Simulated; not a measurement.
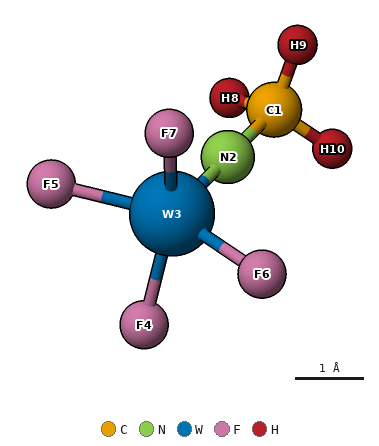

The starting structure (ball-and-stick view, seen at a tilt; atoms are numbered from 1 in the order of the input). Sticks mark near contacts. Bond lengths as drawn: C–H 1.09 Å, C–N 1.42 Å, F–W 1.87 Å and N–W 1.70 Å.

# Molecular dynamics, with input and output: CH3F4NW

The run: molecular dynamics of CH3F4NW. Method and program: RKS r2SCAN-rvv10/def2-SVP.

The geometry comes from this level: PBE0-D4/def2-TZVP. Figures and captions count atoms from 1; the log counts them from 0 in places.

**Input file**
```yaml
crystal:
  periodic: [false, false, false]
  atoms:
    - {symbol: C, position_ang: [0.574900, -1.677897, -0.182482]}
    - {symbol: N, position_ang: [0.119763, -0.345114, -0.036309]}
    - {symbol: W, position_ang: [-0.420939, 1.259357, 0.138606]}
    - {symbol: F, position_ang: [-2.275114, 1.152488, -0.039345]}
    - {symbol: F, position_ang: [-0.412335, 1.946470, -1.595883]}
    - {symbol: F, position_ang: [-0.726274, 1.453410, 1.968876]}
    - {symbol: F, position_ang: [1.137694, 2.247311, 0.412656]}
    - {symbol: H, position_ang: [0.350985, -2.040569, -1.188983]}
    - {symbol: H, position_ang: [1.655036, -1.722668, -0.020826]}
    - {symbol: H, position_ang: [0.079385, -2.323990, 0.546691]}
basis:
  gaussian: {orbitals: def2-SVP}
hamiltonian: {xc: {name: r2SCAN}, dispersion: rvv10}
md: {timestep: 1 fs, n_steps: 30, ensemble: nvt_langevin, temperature: 700, initial_velocities: maxwell_boltzmann, friction: 0.01, seed: 625}
```

Run on 4 threads of Intel Xeon, 15 GiB of memory available, shared host.

Run as:
```bash
dft run in.yaml --threads 4 --pin off --events-out ev --progress --plain --max-ram 11315MiB
```

**The program's output**
```
Functional definition: r2SCAN+rVV10
  name "r2SCAN+rVV10"
  cite "Furness, Kaplan, Ning, Perdew & Sun, J. Phys. Chem. Lett. 11, 8208 (2020) doi:10.1021/acs.jpclett.0c02405"
  cite "Furness, Kaplan, Ning, Perdew & Sun, J. Phys. Chem. Lett. 11, 9248 (2020) doi:10.1021/acs.jpclett.0c03077"
  cite "Vydrov & Van Voorhis, J. Chem. Phys. 133, 244103 (2010) doi:10.1063/1.3521275"
  cite "Sabatini, Gorni & de Gironcoli, Phys. Rev. B 87, 041108(R) (2013) doi:10.1103/PhysRevB.87.041108"
  cite "Ning et al., Phys. Rev. B 106, 075422 (2022) doi:10.1103/PhysRevB.106.075422"
  parent "r2scan"
  parameter k0 = 0.174
  parameter k1 = 0.065
  parameter a1 = 4.9479
  exchange = r2scan_x(k0 = k0, k1 = k1, a1 = a1)
  correlation = r2scan_c + rvv10(11.95, 0.0093)
1403 factors; their error is unknown
mean field evaluation 1: about -15240.3589 eV, gradient 9.6e1 eV
mean field evaluation 2: about -15024.4831 eV, gradient 3.0e2 eV
mean field evaluation 4: about -15253.3040 eV, gradient 4.8e1 eV
mean field evaluation 8: about -15257.8345 eV, gradient 3.2e-1 eV
mean field evaluation 16: about -15257.7682 eV, gradient 4.0e-3 eV
mean field -15257.76821953 eV, -560.7126399810 hartree, gradient 3.6e-5 eV, S^2 0.000000; 0 other end points of the search recorded, 0 dependent functions left out
the calculation of the forces begins
reference -15257.76824442 eV, -560.7126408955 hartree; 33, 33 occupied and 98, 98 virtual orbitals, 1403 factors
md step     0: t =     0.00 fs  T =   630.0 K  F+E_penalty+E_count = -15257.76821953 eV  E_kin = 0.814338 eV  (33 SCF iters)
these checks for a lower state are left out or cut short: starts, cluster_reference, orbital_swaps, neighbouring_geometries, increment
1403 factors; their error is unknown
mean field -15257.70602329 eV, -560.7103543113 hartree, gradient 2.2e-5 eV, S^2 0.000000; 0 other end points of the search recorded, 0 dependent functions left out
the calculation of the forces begins
reference -15257.70604819 eV, -560.7103552262 hartree; 33, 33 occupied and 98, 98 virtual orbitals, 1403 factors
md step     1: t =     1.00 fs  T =   518.8 K  F+E_penalty+E_count = -15257.70602329 eV  E_kin = 0.670586 eV  (33 SCF iters)
[... from here on the SCF iterations and repeated set-up lines of each step are left out, up to the last step ...]
md step     2: t =     2.00 fs  T =   428.9 K  F+E_penalty+E_count = -15257.62912521 eV  E_kin = 0.554458 eV  (33 SCF iters)
md step     3: t =     3.00 fs  T =   379.2 K  F+E_penalty+E_count = -15257.61624797 eV  E_kin = 0.490191 eV  (33 SCF iters)
md step     4: t =     4.00 fs  T =   389.3 K  F+E_penalty+E_count = -15257.63417363 eV  E_kin = 0.503236 eV  (33 SCF iters)
md step     5: t =     5.00 fs  T =   394.9 K  F+E_penalty+E_count = -15257.60002994 eV  E_kin = 0.510443 eV  (33 SCF iters)
md step     6: t =     6.00 fs  T =   375.2 K  F+E_penalty+E_count = -15257.51171751 eV  E_kin = 0.484968 eV  (34 SCF iters)
md step     7: t =     7.00 fs  T =   285.1 K  F+E_penalty+E_count = -15257.44336445 eV  E_kin = 0.368544 eV  (34 SCF iters)
md step     8: t =     8.00 fs  T =   249.8 K  F+E_penalty+E_count = -15257.43164540 eV  E_kin = 0.322912 eV  (34 SCF iters)
md step     9: t =     9.00 fs  T =   310.0 K  F+E_penalty+E_count = -15257.47473201 eV  E_kin = 0.400725 eV  (34 SCF iters)
md step    10: t =    10.00 fs  T =   356.3 K  F+E_penalty+E_count = -15257.52852244 eV  E_kin = 0.460556 eV  (34 SCF iters)
md step    11: t =    11.00 fs  T =   371.7 K  F+E_penalty+E_count = -15257.52354170 eV  E_kin = 0.480489 eV  (33 SCF iters)
md step    12: t =    12.00 fs  T =   286.7 K  F+E_penalty+E_count = -15257.41921292 eV  E_kin = 0.370555 eV  (33 SCF iters)
md step    13: t =    13.00 fs  T =   234.9 K  F+E_penalty+E_count = -15257.34019693 eV  E_kin = 0.303679 eV  (33 SCF iters)
md step    14: t =    14.00 fs  T =   290.2 K  F+E_penalty+E_count = -15257.40101373 eV  E_kin = 0.375153 eV  (34 SCF iters)
md step    15: t =    15.00 fs  T =   407.8 K  F+E_penalty+E_count = -15257.47253232 eV  E_kin = 0.527136 eV  (34 SCF iters)
md step    16: t =    16.00 fs  T =   386.7 K  F+E_penalty+E_count = -15257.43027541 eV  E_kin = 0.499804 eV  (34 SCF iters)
md step    17: t =    17.00 fs  T =   340.2 K  F+E_penalty+E_count = -15257.32773502 eV  E_kin = 0.439760 eV  (33 SCF iters)
md step    18: t =    18.00 fs  T =   296.4 K  F+E_penalty+E_count = -15257.25121891 eV  E_kin = 0.383076 eV  (34 SCF iters)
md step    19: t =    19.00 fs  T =   331.7 K  F+E_penalty+E_count = -15257.26615252 eV  E_kin = 0.428818 eV  (35 SCF iters)
md step    20: t =    20.00 fs  T =   449.6 K  F+E_penalty+E_count = -15257.39069514 eV  E_kin = 0.581152 eV  (34 SCF iters)
md step    21: t =    21.00 fs  T =   518.6 K  F+E_penalty+E_count = -15257.53799118 eV  E_kin = 0.670307 eV  (34 SCF iters)
md step    22: t =    22.00 fs  T =   500.1 K  F+E_penalty+E_count = -15257.55764334 eV  E_kin = 0.646404 eV  (34 SCF iters)
md step    23: t =    23.00 fs  T =   426.7 K  F+E_penalty+E_count = -15257.42219534 eV  E_kin = 0.551611 eV  (33 SCF iters)
md step    24: t =    24.00 fs  T =   399.5 K  F+E_penalty+E_count = -15257.33480209 eV  E_kin = 0.516379 eV  (34 SCF iters)
md step    25: t =    25.00 fs  T =   478.2 K  F+E_penalty+E_count = -15257.43342112 eV  E_kin = 0.618141 eV  (34 SCF iters)
md step    26: t =    26.00 fs  T =   564.7 K  F+E_penalty+E_count = -15257.53291119 eV  E_kin = 0.729977 eV  (33 SCF iters)
md step    27: t =    27.00 fs  T =   527.1 K  F+E_penalty+E_count = -15257.49307444 eV  E_kin = 0.681276 eV  (34 SCF iters)
md step    28: t =    28.00 fs  T =   436.0 K  F+E_penalty+E_count = -15257.38747328 eV  E_kin = 0.563618 eV  (34 SCF iters)
md step    29: t =    29.00 fs  T =   432.9 K  F+E_penalty+E_count = -15257.33486315 eV  E_kin = 0.559557 eV  (35 SCF iters)
these checks for a lower state are left out or cut short: starts, cluster_reference, orbital_swaps, neighbouring_geometries, increment
1403 factors; their error is unknown
mean field -15257.36828147 eV, -560.6979425285 hartree, gradient 2.4e-5 eV, S^2 0.000000; 0 other end points of the search recorded, 0 dependent functions left out
the calculation of the forces begins
reference -15257.36830639 eV, -560.6979434441 hartree; 33, 33 occupied and 98, 98 virtual orbitals, 1403 factors
1403 factors; their error is unknown
mean field evaluation 256: about -15257.4354 eV, gradient 2.2e-1 eV
mean field -15257.36828147 eV, -560.6979425285 hartree, gradient 2.5e-5 eV, S^2 0.000000; 1 other end points of the search recorded, 0 dependent functions left out
the calculation of the forces begins
reference -15257.36830639 eV, -560.6979434441 hartree; 33, 33 occupied and 98, 98 virtual orbitals, 1403 factors
md step    30: t =    30.00 fs  T =   430.3 K  F+E_penalty+E_count = -15257.36828147 eV  E_kin = 0.556247 eV  (34 SCF iters)
```

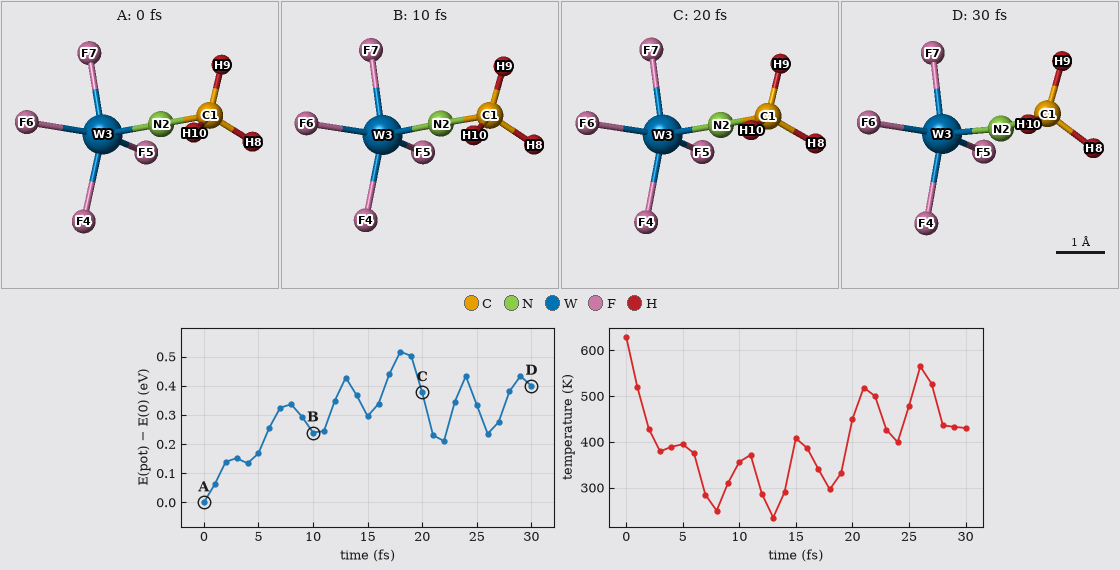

Frames of the molecular dynamics (ball-and-stick, seen at a tilt) above the curves, on which the letters mark them. The trajectory kept here has 31 frames over 30 fs. The temperature starts at 630 K, ranges from 235 to 630 K and averages 433 K over the second half. The potential energy ends 0.400 eV above its first value. After an unweighted best fit of the last frame on the first, the root-mean-square displacement is 0.13 Å, and H8 has moved furthest (0.22 Å).

```
Total energy: -15257.36830639 eV, -560.6979434441 hartree
Atom 0 at     0.679054    -1.688862    -0.159822 Å, force    -0.530085    -1.351392    -1.303005 eV/Å
Atom 1 at     0.075660    -0.379426    -0.074990 Å, force     1.490652    -1.300977    -0.176252 eV/Å
Atom 2 at    -0.417721     1.239920     0.160679 Å, force    -1.312096     0.810433    -1.180468 eV/Å
Atom 3 at    -2.304101     1.024608     0.030476 Å, force     0.836821     0.315489     0.166971 eV/Å
Atom 4 at    -0.550362     2.032484    -1.596183 Å, force    -0.077376    -0.745008     1.156812 eV/Å
Atom 5 at    -0.613883     1.289127     2.034259 Å, force     0.172783     0.265259    -0.432747 eV/Å
Atom 6 at     1.134883     2.308171     0.223754 Å, force    -0.223277    -0.404363     0.478409 eV/Å
Atom 7 at     0.265351    -2.287272    -1.126237 Å, force     1.101461     1.477387     1.898276 eV/Å
Atom 8 at     1.823490    -1.718031    -0.104376 Å, force    -1.271865     0.527609    -0.472809 eV/Å
Atom 9 at     0.369921    -2.325048     0.701425 Å, force    -0.187017     0.405564    -0.135186 eV/Å
Dipole moment:     0.341374    -0.742758     0.076284 e Å
```

**Trajectory as extended XYZ (Å, eV, eV/Å), 10 of the 31 frames kept, from step=0 to step=30**
```
10
Properties=species:S:1:pos:R:3:forces:R:3 step=0 time_fs=0.0 energy=-15257.76822 temperature=630.0
C     0.5749   -1.6779   -0.1825   -0.0790   0.2267   0.0250
N     0.1198   -0.3451   -0.0363    0.2367  -0.7036  -0.0767
W    -0.4209    1.2594    0.1386   -0.2106   0.6312   0.0686
F    -2.2751    1.1525   -0.0393   -0.3777  -0.0474  -0.0397
F    -0.4123    1.9465   -1.5959    0.0098   0.1178  -0.3635
F    -0.7263    1.4534    1.9689   -0.0555   0.0151   0.3781
F     1.1377    2.2473    0.4127    0.3320   0.1803   0.0543
H     0.3510   -2.0406   -1.1890   -0.0507  -0.1433  -0.2943
H     1.6550   -1.7227   -0.0208    0.3243  -0.0517   0.0422
H     0.0794   -2.3240    0.5467   -0.1292  -0.2251   0.2060
10
Properties=species:S:1:pos:R:3:forces:R:3 step=3 time_fs=3.0 energy=-15257.61625 temperature=379.2
C     0.5830   -1.6894   -0.1909    0.4907   0.9281   2.5657
N     0.1280   -0.3366   -0.0256    0.7329  -1.8261  -0.2240
W    -0.4247    1.2581    0.1387    1.1443   1.5096   0.8699
F    -2.2574    1.1412   -0.0333   -1.0100  -0.1172  -0.1106
F    -0.4266    1.9571   -1.5814   -0.0237   0.1616  -0.6413
F    -0.7284    1.4433    1.9812    0.0838   0.0545   0.0352
F     1.1687    2.2702    0.3767   -0.5662  -0.3587   0.0590
H     0.3127   -2.0463   -1.1251   -0.3733  -0.7663  -2.5203
H     1.6661   -1.8161    0.0183   -0.1864   0.3741  -0.3439
H     0.0917   -2.3528    0.5305   -0.2922   0.0404   0.3104
10
Properties=species:S:1:pos:R:3:forces:R:3 step=7 time_fs=7.0 energy=-15257.44336 temperature=285.1
C     0.5984   -1.6938   -0.1840   -0.9814  -1.1082  -1.2459
N     0.1360   -0.3423   -0.0182    0.9220  -1.9663  -0.3921
W    -0.4270    1.2530    0.1388    2.4605   1.8335   1.4998
F    -2.2417    1.1245   -0.0301   -1.5625  -0.1973  -0.1314
F    -0.4507    1.9698   -1.5592   -0.0330   0.2650  -1.0703
F    -0.7219    1.4316    1.9877    0.1569   0.0955  -0.1166
F     1.1981    2.3013    0.3361   -1.3462  -0.8839   0.0919
H     0.2568   -2.1283   -1.2439    1.0510   1.0522   1.8707
H     1.6925   -1.8631    0.0324   -0.6979   0.5615  -0.5098
H     0.0674   -2.3655    0.5273    0.0307   0.3479   0.0035
10
Properties=species:S:1:pos:R:3:forces:R:3 step=10 time_fs=10.0 energy=-15257.52852 temperature=356.3
C     0.6031   -1.7004   -0.1794   -1.3594  -0.5091  -1.1469
N     0.1467   -0.3654   -0.0169    0.2719   0.1436  -0.2891
W    -0.4272    1.2514    0.1373    3.3511   0.5771   1.8028
F    -2.2375    1.1098   -0.0268   -1.6589  -0.2070  -0.1026
F    -0.4699    1.9761   -1.5474   -0.0371   0.3658  -1.3281
F    -0.7120    1.4228    1.9935    0.1820   0.1263  -0.2945
F     1.2126    2.3216    0.3131   -1.7015  -1.1300   0.1064
H     0.3126   -2.1110   -1.2053    0.4503   0.5665   0.9051
H     1.6624   -1.8535   -0.0098    0.6902   0.3338  -0.0103
H     0.0755   -2.3337    0.5359   -0.1886  -0.2672   0.3572
10
Properties=species:S:1:pos:R:3:forces:R:3 step=13 time_fs=13.0 energy=-15257.34020 temperature=234.9
C     0.5965   -1.7123   -0.1803    0.2589   1.1272   3.1165
N     0.1512   -0.3869   -0.0188   -0.3890   1.9696  -0.1640
W    -0.4260    1.2505    0.1353    3.5904  -0.5344   1.9970
F    -2.2417    1.0927   -0.0219   -1.4116  -0.1678  -0.0565
F    -0.4871    1.9844   -1.5399   -0.0536   0.4173  -1.4460
F    -0.7031    1.4084    2.0000    0.2055   0.1568  -0.5022
F     1.2190    2.3362    0.2956   -1.8608  -1.2705   0.1269
H     0.3942   -2.0494   -1.1114   -1.0956  -1.3766  -3.6147
H     1.6673   -1.8098   -0.0689    0.8027   0.1608   0.3862
H     0.0936   -2.3181    0.5751   -0.0469  -0.4825   0.1568
10
Properties=species:S:1:pos:R:3:forces:R:3 step=17 time_fs=17.0 energy=-15257.32774 temperature=340.2
C     0.5922   -1.7153   -0.1575    1.2669  -0.3727  -2.0610
N     0.1515   -0.3843   -0.0319   -0.5887   1.3898   0.0202
W    -0.4234    1.2473    0.1355    2.6745  -0.0700   1.7959
F    -2.2616    1.0771   -0.0141   -0.6077  -0.0978   0.0436
F    -0.5075    1.9957   -1.5412   -0.0575   0.2620  -1.1585
F    -0.6847    1.3832    2.0092    0.2111   0.1625  -0.6922
F     1.2181    2.3493    0.2761   -1.9040  -1.3875   0.1648
H     0.3872   -2.0657   -1.2822    0.0289   0.2536   2.3392
H     1.7477   -1.6892   -0.1205   -1.4228  -0.3381   0.3362
H     0.1386   -2.3575    0.6487    0.3992   0.1981  -0.7881
10
Properties=species:S:1:pos:R:3:forces:R:3 step=20 time_fs=20.0 energy=-15257.39070 temperature=449.6
C     0.6050   -1.7126   -0.1548    0.8809   0.5261  -2.8343
N     0.1366   -0.3686   -0.0422   -0.0604  -0.2128   0.0166
W    -0.4209    1.2450    0.1389    1.5618   1.1087   1.2779
F    -2.2780    1.0645   -0.0020   -0.0049  -0.0135   0.0870
F    -0.5192    2.0084   -1.5494   -0.0719   0.0017  -0.6351
F    -0.6662    1.3603    2.0153    0.2100   0.1794  -0.6989
F     1.2096    2.3570    0.2620   -1.8176  -1.4123   0.2233
H     0.3593   -2.0761   -1.2776    0.3403   0.3557   2.5208
H     1.7344   -1.6451   -0.1037   -0.8313  -0.3803   0.0851
H     0.2188   -2.3619    0.6380   -0.2069  -0.1528  -0.0423
10
Properties=species:S:1:pos:R:3:forces:R:3 step=23 time_fs=23.0 energy=-15257.42219 temperature=426.7
C     0.6282   -1.7047   -0.1696   -0.3868   1.6919   2.9504
N     0.1187   -0.3621   -0.0519    0.3861  -1.0339   0.0154
W    -0.4193    1.2425    0.1436    0.5208   1.7763   0.7035
F    -2.2934    1.0543    0.0081    0.4893   0.0819   0.1253
F    -0.5314    2.0159   -1.5638   -0.0699  -0.2730  -0.0229
F    -0.6514    1.3381    2.0254    0.2233   0.1923  -0.7927
F     1.1940    2.3526    0.2483   -1.5894  -1.3073   0.2917
H     0.3428   -2.0707   -1.0764   -0.7494  -1.4029  -3.1039
H     1.6850   -1.6391   -0.0675    1.4456  -0.0962  -0.1483
H     0.2812   -2.3872    0.6303   -0.2697   0.3710  -0.0184
10
Properties=species:S:1:pos:R:3:forces:R:3 step=27 time_fs=27.0 energy=-15257.49307 temperature=527.1
C     0.6653   -1.6936   -0.1628   -0.3643  -0.2069  -0.8130
N     0.0910   -0.3655   -0.0614    1.3209  -2.0444  -0.1641
W    -0.4181    1.2400    0.1519   -0.7196   1.8844  -0.1517
F    -2.3043    1.0399    0.0203    0.8226   0.2090   0.1646
F    -0.5464    2.0248   -1.5813   -0.0615  -0.5656   0.6529
F    -0.6297    1.3103    2.0347    0.2086   0.2264  -0.7380
F     1.1621    2.3304    0.2311   -0.9458  -0.9045   0.3981
H     0.2647   -2.2249   -1.0953    0.8855   0.8492   0.6996
H     1.7858   -1.6862   -0.0587   -0.7128   0.2541  -0.6121
H     0.3460   -2.3749    0.6337   -0.4337   0.2983   0.5637
10
Properties=species:S:1:pos:R:3:forces:R:3 step=30 time_fs=30.0 energy=-15257.36828 temperature=430.3
C     0.6791   -1.6889   -0.1598   -0.5301  -1.3514  -1.3030
N     0.0757   -0.3794   -0.0750    1.4907  -1.3010  -0.1763
W    -0.4177    1.2399    0.1607   -1.3121   0.8104  -1.1805
F    -2.3041    1.0246    0.0305    0.8368   0.3155   0.1670
F    -0.5504    2.0325   -1.5962   -0.0774  -0.7450   1.1568
F    -0.6139    1.2891    2.0343    0.1728   0.2653  -0.4327
F     1.1349    2.3082    0.2238   -0.2233  -0.4044   0.4784
H     0.2654   -2.2873   -1.1262    1.1015   1.4774   1.8983
H     1.8235   -1.7180   -0.1044   -1.2719   0.5276  -0.4728
H     0.3699   -2.3250    0.7014   -0.1870   0.4056  -0.1352
```

**Summary**

| quantity | value |
| --- | --- |
| outcome | finished |
| mean temperature over the second half | 433 K |
| trajectory | 30 steps, 30 fs |
| ensemble | nvt_langevin |
| temperature in the input | 700 K |
| time step | 1 fs |
| potential energy (last step) | −15257.3683 eV |
| SCF solution under orbital rotations (last step) | stable |
| largest force (length of the vector) (last step) | 2.646 eV/Å |
| dipole moment (last step) | 3.94 D |
| wall time | 2 min (CPU time 7.5 min) |
| peak memory | 0.26 GiB |

**Remarks**

So short a trajectory is not equilibrated. The logged temperature at the start can lie below the typed one, since it is counted over all degrees of freedom. The temperature stays far from the 700 K of the thermostat over the second half: the run isn't equilibrated.
